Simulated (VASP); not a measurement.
# Band structure of InSe, by element

InSe in the trigonal space group R3m, a = 4.000 Å and c = 25.320 Å. Calculated in VASP with the PBEsol functional (4 × 4 × 4 k-points). The size of the dots shows how much of each state lies on each element, as shares of the weight projected on atoms.

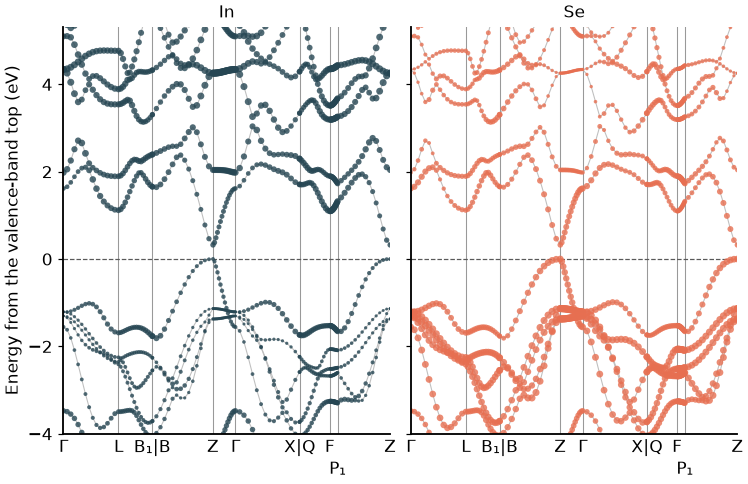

At the valence-band top, at Z, 75 % of the weight lies on Se and 25 % on In. At the conduction-band bottom, at Z, 51 % of the weight lies on Se and 49 % on In. Both band edges lie at Z on this path. The gap is 0.32 eV and direct on this path, to within 0.01 eV. No spin–orbit coupling is included, which for In changes the bands noticeably.

Run time: 2.2 min on 8 MPI ranks of Intel Xeon 6975P-C (Granite Rapids), shared host (VASP, SCF and bands, PBEsol, InSe, 4 atoms, k-mesh 4×4×4, cutoff 400 eV).
